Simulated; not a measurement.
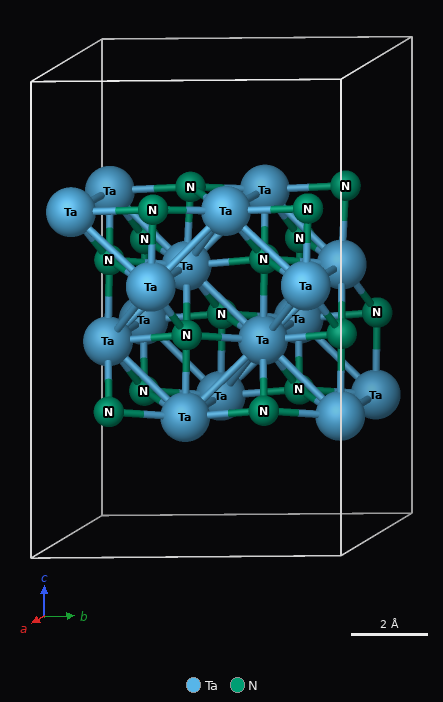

**Figure 1.** The structure (ball-and-stick view of the 1 × 2 repeat of the cell, with the vacuum cut short, seen slightly off an axis). An atom can appear more than once, as a periodic image.

**TaN: single-point calculation (part 1 of 2)**

System: TaN (slab, 16 atoms in the cell).
Method: DFT LDA, scalar-relativistic, plane waves, PAW, spin-polarised.

The structure derives from an entry of the Crystallography Open Database. It belongs to a series of runs on one base structure; here: the slab alone at its places under the adsorbate. Figures and captions count atoms from 1; the log counts them from 0 in places.

## Input
```yaml
crystal:
  lattice:
    - [5.87599772, 0.0, 0.0]
    - [-1.46899943, 3.84520051, 0.0]
    - [0.0, 0.0, 25.1210197522]
  atoms:
    - { symbol: Ta, position: [0.216218995, 0.86487598, 0.3383620603], spin: -0.17 }
    - { symbol: Ta, position: [0.716218995, 0.86487598, 0.3383620603], spin: -0.17 }
    - { symbol: "N", position: [0.359462795, 0.43785118, 0.3510187319] }
    - { symbol: "N", position: [0.859462795, 0.43785118, 0.3510187319] }
    - { symbol: Ta, position: [0.07568179, 0.30272717, 0.4143020706] }
    - { symbol: Ta, position: [0.57568179, 0.30272717, 0.4143020706] }
    - { symbol: "N", position: [0.21892559, 0.87570236, 0.4269587326] }
    - { symbol: "N", position: [0.71892559, 0.87570236, 0.4269587326] }
    - { symbol: Ta, position: [0.4351811155, 0.745253953, 0.4888262319] }
    - { symbol: Ta, position: [0.9371883264, 0.7438462725, 0.4892299294] }
    - { symbol: "N", position: [0.0765836665, 0.3132941019, 0.5017148463] }
    - { symbol: "N", position: [0.5815350741, 0.3142320372, 0.5022987529] }
    - { symbol: Ta, position: [0.295891739, 0.1866397326, 0.5640360539] }
    - { symbol: Ta, position: [0.7916240342, 0.1622697908, 0.56378462] }
    - { symbol: "N", position: [0.4316329554, 0.7691383627, 0.5737308432] }
    - { symbol: "N", position: [0.949108066, 0.7638122147, 0.5728365104] }
basis:
  ecutwfc: 420.0
  fft_grid_basis: typed
kpoints:
  mp_grid: { grid: [5, 7, 1] }
hamiltonian:
  xc: lda
  pseudopotentials: { kind: paw }
scf:
  occupations: { method: gaussian, width: 0.05 }
output:
  forces: true
  eigenvalues: true
  populations: true
  write_density: true
  volumetric_format: npy
efield:
  axis: 3
  dipole_correction: true
  ramp_width: 0.04
magnetization:
  spin_polarized: true
```

Launch command:
```bash
dft run input.yaml --threads 4 --pin off --max-ram 8847MiB --backend cpu --events-out ev --progress --plain --runs-dir out
```

## Log
```
Engine: dft, aarch64-unknown-linux-gnu
Pseudopotentials: kind: paw
Pseudopotential: Ta, paw, valence charge 13, recommended cutoff 420 eV (normal), Ta.paw
Pseudopotential: N, paw, valence charge 5, recommended cutoff 420 eV (normal), N.paw
Functional definition: SPW92
  exchange = slater_x
  correlation = pw_c
Crystal: 16 atoms, lattice volume = 567.594 Å³
Basis set: ecut = 420 eV, 11079 PW (Γ)
Bands: 89, of which v1, the nominal top of the filled ones, is band 72 counted from 1 (71 counted from 0)
Symmetry: 1 space group operations
k-points: 18 of 35 (time reversal used)
Non-local potential: Ta, projectors of the file, l = 0: 3, l = 1: 2, l = 2: 2, l = 3: 1
Non-local potential: N, projectors of the file, l = 0: 2, l = 1: 2, l = 2: 1
PAW form: soft (Blöchl's): semilocal exchange-correlation on the pseudo side does not see the compensation charge
PAW frozen core: Ta, regenerated for the run's functional, and the local potential with it (the file was generated under x = pbe(κ = 0.804, μ = 0.2195149727645171), c = pbe(β = 0.06672455060314922))
PAW frozen core: N, regenerated for the run's functional, and the local potential with it (the file was generated under x = pbe(κ = 0.804, μ = 0.2195149727645171), c = pbe(β = 0.06672455060314922))
PAW one-centre angular grid: Ta, 590 points (default); XC on 64 Gauss nodes
PAW one-centre angular grid: N, 110 points (default); XC on 64 Gauss nodes
Initial density: superposition of atomic densities (neutral atoms: chi_scale 0, normalization atom)
Starting moments: Σ|m| = 0.34 μB on 2 of 16 sites
Initial wavefunctions: pseudopotential atomic-orbital guess
Functional: x = slater, c = lda
SCF iter   1: F=—  HF=-80479.452638 eV  |F-HF|=—  |Δ(HF+E_count)|=         —  Δρ=4.17e-2 (↑4.14e-2 ↓4.17e-2)  dr2=7.77e1  dr2_m=3.94e-3  M=-0.149 μB ∫|m|=0.160 μB  β_m=0.53  ethr=3.10e-3  p=0.000 e·Å  D=1.59e-7 V/Å  ΔV_dip=-0.00 eV  dr2_dipole=2.06e0  V_vac-E_F(+/−)=6.78/6.78 eV  ⟨swp⟩=8.7  Hψ=16339  notcnv=0  defer=15
Mixer restart at iter 1: flushing history
efield: sawtooth ramp at fractional position 0.9360 (placed from the atoms, in the widest stretch of the axis that holds none; the zero of the levels goes with the place), width 0.0400; the density the first Hamiltonian is built on has a dipole p = 0.000 e·Å; the dipole correction subtracts the counter field D = 1.59e-7 V/Å, which shifts the + side's vacuum level by -0.00 eV against the − side's; the planar-averaged density in the ramp window peaks in size at 1.2e-6 e/Å³
preconditioner: auto → LDOS  [metal: Δε(μ)=0.010 eV  Ē_g=10.160 eV  σ=0.050 eV  W_gap=0.11  n_scr=90 (ndim 8)  ℏωp=13.9 eV  f_vac=0.607  D(μ)=8.43/eV (n_scr^D=34)]
spin=Collinear: LDOS preconditioning applied to the charge; magnetization (m = ρ↑ − ρ↓) channel mixes plain (no charge-response kernel on spin).
SCF iter   2: F=—  HF=-80466.926657 eV  |F-HF|=—  |Δ(HF+E_count)|=    1.25e1  Δρ=1.78e-2 (↑1.77e-2 ↓1.78e-2)  dr2=2.40e1  dr2_m=8.70e-4  M=-0.176 μB ∫|m|=0.180 μB  β_m=0.40  ethr=3.10e-3  p=0.093 e·Å  D=2.95e-2 V/Å  ΔV_dip=-0.74 eV  dr2_dipole=1.82e0  V_vac-E_F(+/−)=5.29/6.03 eV  ⟨swp⟩=4.8  Hψ=7599  notcnv=0  defer=381
density mixer auto → msr1: a metal under ldos (density of states about μ 0.98 of a free-electron gas's, 90 screened modes)
SCF iter   3: F=—  HF=-80463.814133 eV  |F-HF|=—  |Δ(HF+E_count)|=    3.11e0  Δρ=7.99e-3 (↑7.99e-3 ↓7.62e-3)  dr2=5.17e0  dr2_m=1.34e-3  M=-0.345 μB ∫|m|=0.345 μB  β_m=0.56  ethr=3.10e-3  p=0.132 e·Å  D=4.22e-2 V/Å  ΔV_dip=-1.06 eV  dr2_dipole=8.86e-1  V_vac-E_F(+/−)=4.04/5.10 eV  ⟨swp⟩=4.0  Hψ=5649  notcnv=0  defer=375
SCF iter   4: F=—  HF=-80463.422495 eV  |F-HF|=—  |Δ(HF+E_count)|=   3.92e-1  Δρ=2.26e-3 (↑2.26e-3 ↓2.22e-3)  dr2=3.58e-1  dr2_m=1.06e-3  M=-0.507 μB ∫|m|=0.513 μB  β_m=0.59  ethr=3.10e-3  p=0.081 e·Å  D=2.59e-2 V/Å  ΔV_dip=-0.65 eV  dr2_dipole=1.23e-2  V_vac-E_F(+/−)=3.80/4.45 eV  ⟨swp⟩=3.0  Hψ=3975  notcnv=0  defer=375
SCF iter   5: F=—  HF=-80463.424338 eV  |F-HF|=—  |Δ(HF+E_count)|=   1.84e-3  Δρ=1.17e-3 (↑1.17e-3 ↓1.10e-3)  dr2=5.42e-2  dr2_m=1.61e-3  M=-0.651 μB ∫|m|=0.660 μB  β_m=0.76  ethr=2.49e-4  p=0.078 e·Å  D=2.48e-2 V/Å  ΔV_dip=-0.62 eV  dr2_dipole=2.13e-3  V_vac-E_F(+/−)=3.76/4.39 eV  ⟨swp⟩=3.5  Hψ=4599  notcnv=0  defer=373
SCF iter   6: F=—  HF=-80463.435111 eV  |F-HF|=—  |Δ(HF+E_count)|=   1.08e-2  Δρ=1.05e-3 (↑1.05e-3 ↓6.16e-4)  dr2=5.73e-2  dr2_m=2.70e-3  M=-0.919 μB ∫|m|=0.932 μB  β_m=0.85  ethr=3.76e-5  p=0.070 e·Å  D=2.22e-2 V/Å  ΔV_dip=-0.56 eV  dr2_dipole=2.51e-2  V_vac-E_F(+/−)=3.81/4.37 eV  ⟨swp⟩=2.1  Hψ=4609  notcnv=0  defer=373
SCF iter   7: F=—  HF=-80463.439917 eV  |F-HF|=—  |Δ(HF+E_count)|=   4.81e-3  Δρ=9.53e-4 (↑9.53e-4 ↓5.65e-4)  dr2=7.05e-2  dr2_m=2.25e-3  M=-1.052 μB ∫|m|=1.065 μB  β_m=0.93  ethr=3.76e-5  p=0.065 e·Å  D=2.06e-2 V/Å  ΔV_dip=-0.52 eV  dr2_dipole=3.28e-2  V_vac-E_F(+/−)=3.82/4.34 eV  ⟨swp⟩=1.6  Hψ=3341  notcnv=0  defer=368
SCF iter   8: F=—  HF=-80463.448789 eV  |F-HF|=—  |Δ(HF+E_count)|=   8.87e-3  Δρ=7.11e-4 (↑7.11e-4 ↓5.89e-4)  dr2=4.57e-2  dr2_m=1.02e-3  M=-1.389 μB ∫|m|=1.400 μB  β_m=0.81  ethr=3.76e-5  p=0.050 e·Å  D=1.59e-2 V/Å  ΔV_dip=-0.40 eV  dr2_dipole=2.03e-2  V_vac-E_F(+/−)=3.85/4.25 eV  ⟨swp⟩=2.8  Hψ=3962  notcnv=0  defer=363
SCF iter   9: F=—  HF=-80463.450054 eV  |F-HF|=—  |Δ(HF+E_count)|=   1.26e-3  Δρ=4.23e-4 (↑3.19e-4 ↓4.23e-4)  dr2=2.12e-2  dr2_m=1.32e-4  M=-1.669 μB ∫|m|=1.679 μB  β_m=0.88  ethr=3.17e-5  p=0.033 e·Å  D=1.06e-2 V/Å  ΔV_dip=-0.27 eV  dr2_dipole=8.65e-3  V_vac-E_F(+/−)=3.89/4.16 eV  ⟨swp⟩=2.5  Hψ=4019  notcnv=0  defer=359
SCF iter  10: F=—  HF=-80463.449431 eV  |F-HF|=—  |Δ(HF+E_count)|=   6.23e-4  Δρ=1.77e-4 (↑1.56e-4 ↓1.77e-4)  dr2=1.14e-3  dr2_m=4.71e-5  M=-1.574 μB ∫|m|=1.584 μB  β_m=0.81  ethr=1.47e-5  p=0.034 e·Å  D=1.07e-2 V/Å  ΔV_dip=-0.27 eV  dr2_dipole=4.46e-4  V_vac-E_F(+/−)=3.90/4.17 eV  ⟨swp⟩=1.7  Hψ=3372  notcnv=0  defer=359
SCF iter  11: F=—  HF=-80463.449599 eV  |F-HF|=—  |Δ(HF+E_count)|=   1.68e-4  Δρ=7.22e-5 (↑7.01e-5 ↓7.22e-5)  dr2=1.16e-4  dr2_m=1.13e-5  M=-1.633 μB ∫|m|=1.643 μB  β_m=0.74  ethr=7.88e-7  p=0.028 e·Å  D=9.05e-3 V/Å  ΔV_dip=-0.23 eV  dr2_dipole=2.29e-5  V_vac-E_F(+/−)=3.91/4.14 eV  ⟨swp⟩=3.4  Hψ=6392  notcnv=0  defer=359
SCF iter  12: F=—  HF=-80463.449615 eV  |F-HF|=—  |Δ(HF+E_count)|=   1.60e-5  Δρ=2.58e-5 (↑2.32e-5 ↓2.58e-5)  dr2=1.78e-5  dr2_m=7.64e-7  M=-1.617 μB ∫|m|=1.626 μB  β_m=0.74  ethr=8.05e-8  p=0.029 e·Å  D=9.19e-3 V/Å  ΔV_dip=-0.23 eV  dr2_dipole=4.35e-6  V_vac-E_F(+/−)=3.91/4.14 eV  ⟨swp⟩=2.7  Hψ=5095  notcnv=0  defer=359
SCF iter  13: F=—  HF=-80463.449618 eV  |F-HF|=—  |Δ(HF+E_count)|=   3.43e-6  Δρ=1.00e-5 (↑9.36e-6 ↓1.00e-5)  dr2=1.79e-6  dr2_m=8.02e-8  M=-1.613 μB ∫|m|=1.622 μB  β_m=0.71  ethr=1.24e-8  p=0.029 e·Å  D=9.10e-3 V/Å  ΔV_dip=-0.23 eV  dr2_dipole=2.03e-7  V_vac-E_F(+/−)=3.92/4.14 eV  ⟨swp⟩=2.7  Hψ=5417  notcnv=0  defer=359
SCF iter  14: F=—  HF=-80463.449619 eV  |F-HF|=—  |Δ(HF+E_count)|=   7.54e-7  Δρ=3.97e-6 (↑3.78e-6 ↓3.97e-6)  dr2=3.09e-7  dr2_m=1.44e-8  M=-1.614 μB ∫|m|=1.624 μB  β_m=0.76  ethr=1.25e-9  p=0.028 e·Å  D=9.04e-3 V/Å  ΔV_dip=-0.23 eV  dr2_dipole=1.97e-8  V_vac-E_F(+/−)=3.92/4.14 eV  ⟨swp⟩=2.7  Hψ=5267  notcnv=0  defer=359
SCF iter  15: F=—  HF=-80463.449619 eV  |F-HF|=—  |Δ(HF+E_count)|=   2.77e-7  Δρ=2.36e-6 (↑2.36e-6 ↓2.29e-6)  dr2=7.55e-8  dr2_m=1.43e-8  M=-1.615 μB ∫|m|=1.624 μB  β_m=0.71  ethr=2.15e-10  p=0.028 e·Å  D=9.00e-3 V/Å  ΔV_dip=-0.23 eV  dr2_dipole=3.70e-9  V_vac-E_F(+/−)=3.92/4.14 eV  ⟨swp⟩=3.1  Hψ=5996  notcnv=0  defer=359
SCF iter  16: F=—  HF=-80463.449619 eV  |F-HF|=—  |Δ(HF+E_count)|=   2.89e-8  Δρ=7.73e-7 (↑7.73e-7 ↓6.28e-7)  dr2=1.55e-8  dr2_m=7.71e-10  M=-1.614 μB ∫|m|=1.624 μB  β_m=0.80  ethr=5.24e-11  p=0.028 e·Å  D=9.00e-3 V/Å  ΔV_dip=-0.23 eV  dr2_dipole=2.40e-9  V_vac-E_F(+/−)=3.92/4.14 eV  ⟨swp⟩=2.7  Hψ=5276  notcnv=0  defer=359
iter 17 did not close the SCF: its close was put off for the exchange–correlation potential of the local minority spin (scf_convergence_deferred on its scf_iter line)
SCF iter  17: F=-80463.449619 eV  HF=-80463.449619 eV  |F-HF|=3.54e-9  |Δ(HF+E_count)|=   9.66e-9  Δρ=4.59e-7 (↑4.59e-7 ↓4.21e-7)  dr2=5.85e-9  dr2_m=1.32e-10  M=-1.614 μB ∫|m|=1.624 μB  β_m=0.72  ethr=1.08e-11  p=0.028 e·Å  D=9.00e-3 V/Å  ΔV_dip=-0.23 eV  dr2_dipole=6.82e-10  V_vac-E_F(+/−)=3.92/4.14 eV  ⟨swp⟩=24.2  Hψ=22077  notcnv=0
iter 18 met the thresholds in force, and the SCF goes on: an eigenvalue changes by 3.59 meV, over its tolerance of 1.00 meV (output.eigenvalues, Limitations)
SCF iter  18: F=-80463.449618 eV  HF=-80463.449618 eV  |F-HF|=7.13e-10  |Δ(HF+E_count)|=   1.28e-6  Δρ=2.03e-7 (↑2.03e-7 ↓1.49e-7)  dr2=1.56e-9  dr2_m=5.41e-11  M=-1.614 μB ∫|m|=1.624 μB  β_m=0.85  ethr=4.06e-12  p=0.028 e·Å  D=9.00e-3 V/Å  ΔV_dip=-0.23 eV  dr2_dipole=5.45e-10  V_vac-E_F(+/−)=3.92/4.14 eV  ⟨swp⟩=5.1  Hψ=9815  notcnv=0
SCF iter  19: F=-80463.449618 eV  HF=-80463.449618 eV  |F-HF|=3.93e-10  |Δ(HF+E_count)|=  4.95e-10  Δρ=6.41e-8 (↑6.37e-8 ↓6.41e-8)  dr2=6.72e-11  dr2_m=4.71e-12  M=-1.614 μB ∫|m|=1.624 μB  ethr=1.08e-12  p=0.028 e·Å  D=9.00e-3 V/Å  ΔV_dip=-0.23 eV  dr2_dipole=2.27e-12  V_vac-E_F(+/−)=3.92/4.14 eV  ⟨swp⟩=1.1  Hψ=7603  notcnv=0
SCF 1 converged in 19 iterations: F = -80463.449618 eV  dr2 = 6.72e-11
  greatest PAW one-centre occupation: 1.000 electrons in one spin orbital (limit 2), on the Ta atom at site 4 (counted from 0), in its partial waves of l = 0
```

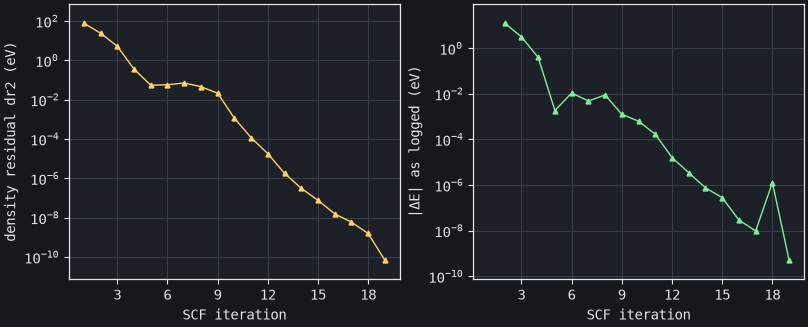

**Figure 2.** Convergence of the self-consistent field: density residual dr2 and size of the energy change against the SCF iteration. The residual falls almost steadily, with no more than small rises.

```
SCF converged after 19 iterations
an eigenvalue changed by more than its tolerance at an iteration that met the thresholds in force, so the SCF went on 1 time: the last check found none over its tolerance
Magnetization: -1.6141 μB (71.1930 up, 72.8070 down)
Absolute magnetization: 1.6242 μB (∫|ρ↑−ρ↓|, with the PAW one-centre terms)
Spin contamination: 0.0502 ħ² per cell (⟨S²⟩ above its minimum at these occupations)
```

Cost: the LDA single point behind this (16 atoms in its input) took 4.7 min (wall time) on 4 threads of Arm Neoverse N1, with a peak memory of 2 GiB. The host was shared, so the time is rough. The program was a development build.
